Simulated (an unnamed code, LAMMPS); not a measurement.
## Free surface of aqueous H3O+ and triflate, 4.3 mol of acid per kg of water at 360 K (153 atoms): cost and accuracy of settings

Aim: see how far forces, energy and gap of free surface of aqueous H3O+ and triflate, 4.3 mol of acid per kg of water at 360 K (153 atoms) move when the settings change, and what each change costs. A setting counts as converged where the r.m.s. difference of forces stays under 1 % of the r.m.s. force.

Program: the unnamed code. Level of theory: Kohn-Sham DFT, PBE+D4, PAW (set soft_2), plane waves. Results are calculated unless marked as measured.

## (1) Set-up

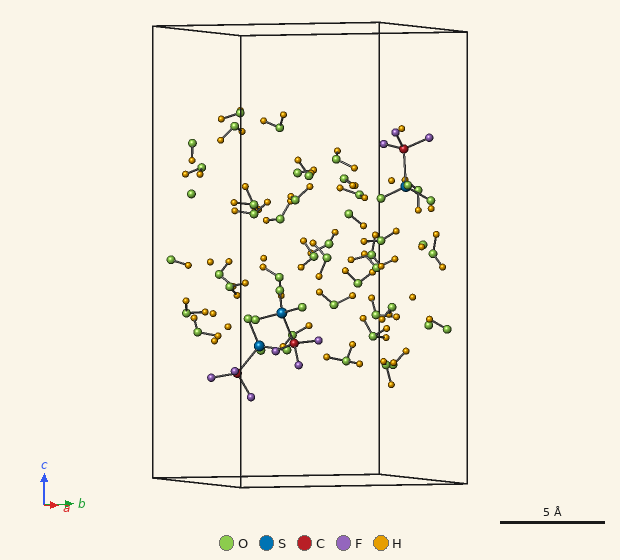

The cell as given, from the side, with the c axis up (oxygen green, sulfur blue, carbon red, fluorine purple, hydrogen orange). Bonds to atoms that aren't drawn are left out. Some periodic images of atoms are drawn too.

The cell holds 153 atoms: 51 O, 3 S, 3 C, 9 F and 87 H. Its edges and angles: a = 11.723 Å, b = 11.723 Å, c = 21.817 Å, α = 90.0°, β = 90.0°, γ = 90.0°. 39 H2O, 3 H3O+, 3 triflate placed at random, at 1.23 g/cm³, as a film with 10 Å of vacuum; overlaps pushed apart, then 10 ps at 400 K with MMFF94 bonds, angles, torsions, charges and radii (Halgren, J. Comput. Chem. 17, 490 (1996)) in harmonic and 12-6 forms; SPC/E water (Berendsen, Grigera and Straatsma, J. Phys. Chem. 91, 6269 (1987)); charges of ions scaled by 0.85. Snapshot after 20 ps at 360 K and fixed volume. Vacuum lies along c.

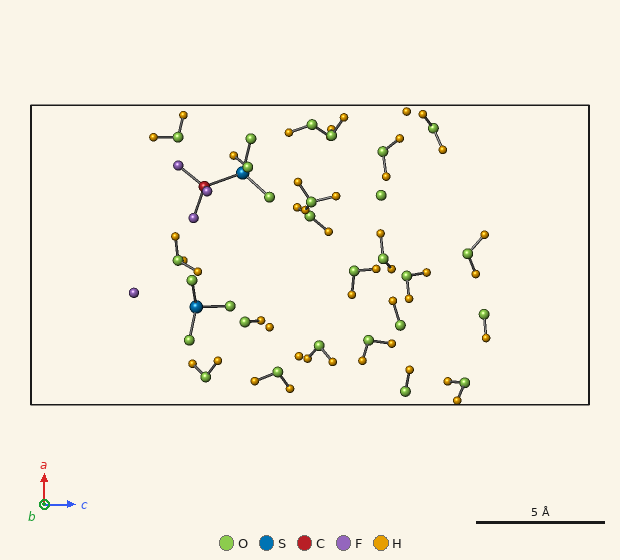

A slice 6 Å thick through the middle of the cell. Bonds to atoms that aren't drawn are left out.

Limits known from the start: The network of contacts between molecules at the start is that of the classical potential that made the cell, and needn't be the one that DFT or experiment would give. Beside vacuum, support functions can miss their usual error bounds without a warning. Only the Γ point is sampled in the main run, in a cell whose shortest periodic width is 12 Å.

## (2) Making the structure

A classical potential supplies the starting structure, since it reaches far longer times than DFT.

This step: classical MD, MMFF94 bonds, angles, torsions, charges and radii (Halgren, J. Comput. Chem. 17, 490 (1996)) in harmonic and 12-6 forms; SPC/E water (Berendsen, Grigera and Straatsma, J. Phys. Chem. 91, 6269 (1987)); charges of ions scaled by 0.85 (LAMMPS 22 Jul 2025 - Update 4).

Contents of in.lmp:

```
# free surface of aqueous H3O+ and triflate, 4.3 mol of salt per kg of water
units real
atom_style full
boundary p p p
bond_style harmonic
angle_style harmonic
dihedral_style opls
improper_style harmonic
special_bonds lj 0 0 0.5 coul 0 0 0.75
read_data data.lmp
neigh_modify delay 0 every 1 check yes one 4000
comm_modify cutoff 12.0
timestep 0.5
thermo_style custom step time temp pe press density
thermo_modify norm yes
# push overlapping molecules apart
pair_style soft 2.6
pair_coeff * * 0.0
variable a equal ramp(1,60)
fix ad all adapt 1 pair soft a * * v_a
velocity all create 400 110749 mom yes dist gaussian
fix lim all nve/limit 0.03
fix lan all langevin 400 400 50 110750 zero yes
thermo 1000
run 3000 post no
unfix ad
pair_style lj/cut/coul/long 9.0
pair_modify mix arithmetic
pair_coeff 1 1 0.0763 3.0960   # O
pair_coeff 2 2 0.2681 3.4180   # S
pair_coeff 3 3 0.0678 3.3680   # C
pair_coeff 4 4 0.0801 2.5590   # F
pair_coeff 5 5 0.0763 3.3270   # O
pair_coeff 6 6 0.0100 1.2000   # H
# [... 21 lines left out ...]
compute msd all msd com yes
thermo 5000
fix md all nvt temp 360 360 100
run 20000 post no
print "== T360: mean square displacement over the hold $(c_msd[4]:%.2f) A^2"
unfix md
uncompute msd
write_dump all custom T360.dump id type xs ys zs modify sort id
```

Command:

```bash
$ lmp -in in.lmp -log none -nocite
```

Numbers of over 12 decimals in the logs are rounded to 6 here.

The program printed:

```text
LAMMPS (22 Jul 2025 - Update 4)
Reading data file ...
  orthogonal box = (0 0 0) to (11.723 11.723 21.81701)
  153 atoms
  orthogonal box = (0 0 0) to (11.723 11.723 21.81701)
  108 bonds
  84 angles
  27 dihedrals
WARNING: Bond/angle/dihedral extent > half of periodic box length
   Step          Time           Temp          PotEng         Press         Density
         0   0              400            0.38866646    -1547.0452      0.66838592
      1000   500            388.71587      0.74265526     5460.7437      0.66838592
      2000   1000           415.08501      0.65427427     9093.7371      0.66838592
      3000   1500           406.47445      0.65861735     2234.2083      0.66838592
WARNING: Bond/angle/dihedral extent > half of periodic box length
3000 steps with 153 atoms
PPPM initialization ...
WARNING: System is not charge neutral, net charge = -0.00015
[... 33 lines left out ...]
10000 steps with 153 atoms
WARNING: Bond/angle/dihedral extent > half of periodic box length
   Step          Time           Temp          PotEng         Press         Density
[... 4 lines left out ...]
WARNING: Bond/angle/dihedral extent > half of periodic box length
5000 steps with 153 atoms
WARNING: Bond/angle/dihedral extent > half of periodic box length
   Step          Time           Temp          PotEng         Press         Density
[... 2 lines left out ...]
     25000   24000          339.19021     -1.8139994     -1116.3136      0.66838592
     30000   29000          350.98624     -1.6985245      3153.7296      0.66838592
     35000   34000          349.25454     -1.9801143      1888.0418      0.66838592
     37000   36000          343.89258     -1.9338841     -1795.5714      0.66838592
WARNING: Bond/angle/dihedral extent > half of periodic box length
20000 steps with 153 atoms
== T360: mean square displacement over the hold 73.98 A^2
```

The input also reads data.lmp (atoms, bonds and types; not printed here).

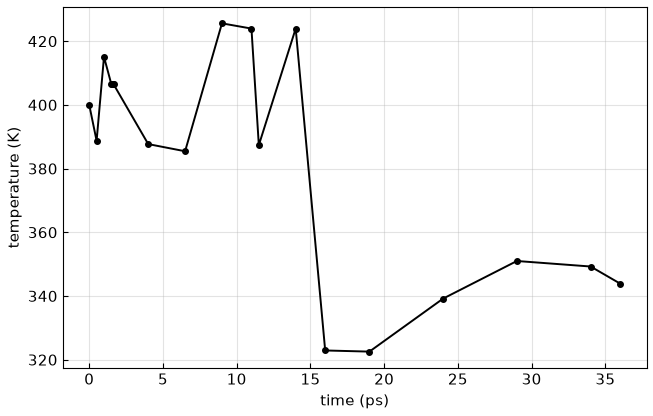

Temperature, plotted against time.

## (3) Plane-wave single point

The first run fixes the reference, at a cutoff of 420 eV.

Contents of input.yaml:

```yaml
crystal:
  lattice:
    - [11.723, 0.0, 0.0]
    - [0.0, 11.723, 0.0]
    - [0.0, 0.0, 21.81701]
  atoms:
    - { symbol: O, position: [0.77661, 0.92628, 0.637] }
    - { symbol: S, position: [0.78092, 0.81435, 0.66925] }
    - { symbol: O, position: [0.69902, 0.73627, 0.64186] }
    - { symbol: O, position: [0.89755, 0.77763, 0.67471] }
    - { symbol: C, position: [0.73015, 0.82471, 0.75114] }
    - { symbol: F, position: [0.79536, 0.76295, 0.78948] }
    - { symbol: F, position: [0.61606, 0.78039, 0.76015] }
    - { symbol: F, position: [0.72857, 0.93748, 0.77503] }
    - { symbol: O, position: [0.41536, 0.43118, 0.30283] }
    - { symbol: S, position: [0.32675, 0.34369, 0.31052] }
    - { symbol: O, position: [0.32952, 0.29298, 0.37129] }
    - { symbol: O, position: [0.21584, 0.39348, 0.29803] }
    - { symbol: C, position: [0.36158, 0.23284, 0.25189] }
    - { symbol: F, position: [0.28103, 0.14923, 0.24098] }
    - { symbol: F, position: [0.46554, 0.18167, 0.25918] }
    - { symbol: F, position: [0.37382, 0.2887, 0.19877] }
    - { symbol: O, position: [0.69296, 0.29228, 0.44176] }
    - { symbol: S, position: [0.77382, 0.26986, 0.39376] }
    - { symbol: O, position: [0.88792, 0.3158, 0.40849] }
    - { symbol: O, position: [0.77931, 0.15094, 0.37968] }
    - { symbol: C, position: [0.72792, 0.34196, 0.32499] }
    - { symbol: F, position: [0.6233, 0.30112, 0.30574] }
    - { symbol: F, position: [0.79846, 0.33471, 0.27824] }
    - { symbol: F, position: [0.71241, 0.45558, 0.32998] }
    - { symbol: O, position: [0.67674, 0.70361, 0.51667] }
    - { symbol: H, position: [0.7435, 0.71988, 0.49278] }
    - { symbol: H, position: [0.65003, 0.6232, 0.50596] }
    - { symbol: H, position: [0.69642, 0.71217, 0.56106] }
    - { symbol: O, position: [0.48198, 0.66712, 0.27795] }
    - { symbol: H, position: [0.56179, 0.69501, 0.27307] }
    - { symbol: H, position: [0.48128, 0.58084, 0.28748] }
    - { symbol: H, position: [0.44437, 0.70926, 0.31333] }
    [... 115 atom lines left out ...]
    - { symbol: O, position: [0.39924, 0.83264, 0.48107] }
    - { symbol: H, position: [0.34233, 0.80119, 0.51074] }
    - { symbol: H, position: [0.44189, 0.89682, 0.50073] }
    - { symbol: O, position: [0.60424, 0.98328, 0.35707] }
    - { symbol: H, position: [0.58084, 0.04731, 0.32952] }
    - { symbol: H, position: [0.65082, 0.01406, 0.39172] }
kpoints:
  mp_grid: { grid: [1, 1, 1] }
hamiltonian:
  xc: pbe
  dispersion: d4
scf:
  occupations: { method: fixed }
output:
  forces: true
  populations: true
  dos:
    method: { smearing: { sigma: 0.08 } }
    de: 0.1
    projected: { site_lists: { C: [C], F: [F], H: [H], O: [O], S: [S] } }
  eigenvalues: true
  write_density: true
  write_potential: true
  volumetric_format: npy
  elf: true
```

Command:

```bash
$ dft run input.yaml --threads 8 --pin off --max-ram 15872MiB --backend cpu --events-out ev --progress --plain --runs-dir out
```

The program printed:

```text
Engine: dft, x86_64-unknown-linux-gnu
Pseudopotentials: kind: paw
Pseudopotential: O, paw, valence charge 6, recommended cutoff 420 eV (normal), O.paw
Pseudopotential: S, paw, valence charge 6, recommended cutoff 420 eV (normal), S.paw
Pseudopotential: C, paw, valence charge 4, recommended cutoff 420 eV (normal), C.paw
Pseudopotential: F, paw, valence charge 7, recommended cutoff 420 eV (normal), F.paw
Pseudopotential: H, paw, valence charge 1, recommended cutoff 420 eV (normal), H.paw
[... 5 lines on functional and potentials left out ...]
Crystal: 153 atoms, lattice volume = 2998.284 Å³
Basis set: ecut = 420 eV, 58649 PW (Γ), exchange–correlation on 160×160×300 points (8 copies of the dense FFT grid, shifted against one another)
Bands: 396, of which v1, the nominal top of the filled ones, is band 243 counted from 1 (242 counted from 0)
Symmetry: 1 space group operations
Space group: P1 (ITA 1), of the structure as read, at distance tolerance 1.4e-4 Å
k-points: 1
[... 11 lines on functional and potentials left out ...]
Initial density: superposition of atomic densities (neutral atoms: chi_scale 0, normalization atom), corrected by the library's trained network
Initial wavefunctions: pseudopotential atomic-orbital guess
Functional: x = pbe(κ = 0.804, μ = 0.219515), c = pbe(β = 0.066725)
SCF iter   1: F=—  HF=-41059.070892 eV  |F-HF|=—  |Δ(HF+E_count)|=         —  Δρ=3.11e-3  dr2=4.97e-1  ethr=1.77e-3  ⟨swp⟩=5.0  Hψ=1534  notcnv=0  defer=149
preconditioner: auto → Resta (q_TF=auto, 2.015 Å⁻¹)  ε∞=1.8  [insulator: Δε(μ)=4.158 eV  Ē_g=16.008 eV  n_scr=400 (ndim 8)  ℏωp=14.5 eV  f_vac=0.542  ε∞_Penn≈1.8  vacuum switching on, ρ_ref=1.9e-2 e/Å³]
SCF iter   2: F=—  HF=-41058.866413 eV  |F-HF|=—  |Δ(HF+E_count)|=   2.04e-1  Δρ=1.85e-3  dr2=9.43e-2  ethr=1.02e-4  ⟨swp⟩=3.0  Hψ=637  notcnv=0  defer=151
SCF iter   3: F=—  HF=-41058.838195 eV  |F-HF|=—  |Δ(HF+E_count)|=   2.82e-2  Δρ=8.31e-4  dr2=2.14e-2  ethr=1.94e-5  ⟨swp⟩=3.0  Hψ=493  notcnv=0  defer=151
SCF iter   4: F=—  HF=-41058.833015 eV  |F-HF|=—  |Δ(HF+E_count)|=   5.18e-3  Δρ=3.26e-4  dr2=2.48e-3  ethr=4.41e-6  ⟨swp⟩=2.0  Hψ=691  notcnv=0  defer=150
SCF iter   5: F=—  HF=-41058.832873 eV  |F-HF|=—  |Δ(HF+E_count)|=   1.41e-4  Δρ=1.40e-4  dr2=4.04e-4  ethr=5.10e-7  ⟨swp⟩=3.0  Hψ=541  notcnv=0  defer=151
SCF iter   6: F=—  HF=-41058.832864 eV  |F-HF|=—  |Δ(HF+E_count)|=   9.76e-6  Δρ=4.05e-5  dr2=3.11e-5  ethr=8.31e-8  ⟨swp⟩=2.0  Hψ=482  notcnv=0  defer=147
SCF iter   7: F=—  HF=-41058.832675 eV  |F-HF|=—  |Δ(HF+E_count)|=   1.89e-4  Δρ=1.43e-5  dr2=4.02e-6  ethr=6.39e-9  ⟨swp⟩=2.0  Hψ=631  notcnv=0  defer=146
SCF iter   8: F=—  HF=-41058.832676 eV  |F-HF|=—  |Δ(HF+E_count)|=   1.17e-6  Δρ=4.19e-6  dr2=2.70e-7  ethr=8.27e-10  ⟨swp⟩=2.0  Hψ=488  notcnv=0  defer=146
SCF iter   9: F=-41058.832676 eV  HF=-41058.832676 eV  |F-HF|=3.16e-9  |Δ(HF+E_count)|=   2.74e-7  Δρ=1.63e-6  dr2=4.71e-8  ethr=2.06e-11  ⟨swp⟩=25.0  Hψ=4402  notcnv=0
SCF 1 converged in 9 iterations: F = -41058.832676 eV  dr2 = 4.71e-8
  greatest PAW one-centre occupation: 0.935 electrons in one spin orbital (limit 2), on the F atom at site 22 (counted from 0), in its partial waves of l = 0
WARN: The output density's exchange-correlation potential varies sharply where the density is thin. Do not read a vacuum level from v_tot or v_xc, or from such a field of the output density. On a cell that repeats whose density bears no net charge and no dipole along the vacuum's axis use v_es (v_loc + v_h of the components); [...]
SCF converged after 9 iterations
Free energy (F): -41058.832676 eV
Harris-Foulkes:  -41058.832676 eV  (|F-HF|=3.16e-9)
Internal energy: -41058.832676 eV  (E = F + TS)
E sigma→0 (E₀):  -41058.832676 eV
Fermi energy:    -3.097321 eV
--- Per-component energies (eV) ---
  E_band       = -5875.840453
  E_kinetic    = 12553.508290
  E_local      = -141159.591355  (includes V_loc(G=0)·N_el)
  E_nonlocal   = 3412.841196
  E_hartree    = 64473.314096
  E_xc         = -5639.818284
  E_vxc        = -7093.905584  (∫ρ·V_xc dr)
  E_paw        = -12034.228353  (= ΣΔE_a)
  E_vpaw       = -2535.372968  (= ΣTr[D̂ρ^β])
  E_aug_tail   = 0.044912  (compensation charges beyond the density's cutoff)
  E_ewald      = 37339.753004
  E_disp       = -4.656181  (pairwise vdW)
  E_smearing   = -0.000000  (= −TS)
  E_closure    = -0.000000  (closes the sum)
  Σ components = -41058.832676   (vs F -41058.832676, Δ=0.00e0)
--- Forces (eV/Å), atoms counted from 1 ---
  atom   1  O     -0.54236511    -0.63564614     1.43025153
  atom   2  S     -1.23159400     1.87045324    -1.36228809
  atom   3  O      0.80407441    -0.85758828    -0.23201440
  atom   4  O      0.43806441    -0.31460895     0.88146487
  atom   5  C     -2.44784534     0.95931153     3.19912506
  atom   6  F      0.00982755     0.26345069    -0.90360748
  atom   7  F      2.49618066     1.16221880    -0.96324319
  atom   8  F      0.12160795    -2.13650193    -1.48060301
  atom   9  O      0.55106883    -0.46402840    -0.44723381
  atom  10  S      0.63488554     2.91580816     1.00944543
  atom  11  O      0.54517638    -1.62061421     0.72529544
  atom  12  O     -1.09745679    -1.03126154    -0.99826976
  atom  13  C      0.44478055    -1.11878694    -2.01517100
  atom  14  F      0.66035903     0.86164604     0.99523618
[...]
atom 152  H      0.47984414    -0.79968924     1.07330160
  atom 153  H     -0.75896102     0.25922588    -1.27577873
  max |Σ_I F_I| component: 2.85e-4 eV/Å
--- Band table (eV) ---
  k-point 0: bands = ["-31.2726", "-31.0856", "-30.7954", "-28.8195", [... 380 levels ...], "7.1464", "7.1550", "7.1825", "7.1985", "7.2090", "7.2664", "7.2977", "7.3185", "7.3627", "7.3896", "7.4236", "7.4371"]
--- Löwdin populations: 153 sites ---
  site symbol       q [e]
     0      O      6.7171
     1      S      3.7058
     2      O      6.6982
[...]
152      H      0.5962
  spilling = 0.012733 (of n_electrons = 486.000000)
```

Run time: 15 s. Hardware: 8 threads of Intel Xeon Platinum 8559C (Emerald Rapids), shared host; peak memory 3.7 GiB; 1.7 min of CPU time.

In the SCF lines HF is the Harris–Foulkes energy and dr2 the Hartree energy of the density residual, in eV; the loop may stop once dr2 is under the threshold and the program's other checks hold. Hψ counts applications of the Hamiltonian.

The program notes that the exchange-correlation potential is rough where the density is thin.

Read from the output:

- free energy: -41058.8327 eV
- free energy per atom: -268.3584 eV/atom
- SCF cycles: 9
- r.m.s. force component: 0.7571 eV/Å
- longest force: 4.141 eV/Å
- Fermi energy: -3.097 eV
- gap (highest filled to lowest empty level): 3.437 eV
- spilling of the projection: 0.01273

The r.m.s. force component of 0.76 eV/Å sets the scale for the differences below.

(Part 1 of 4 ends here.)

[Logs are printed without paths, hosts, clocks, repeated set-up lines and the standing remarks that a program may print on its own settings, such as how far it seeks lower states.]

[Hosts, paths, dates, database ids (printed as entryN), source tags and the programs' standing remarks are cut or masked in the printed files.]

[The MMFF94 radii named for the starting cell were scaled by 0.96; in molecules described by MMFF94, hydrogen bound to N, O or S took a small fixed 12-6 site in their place.]
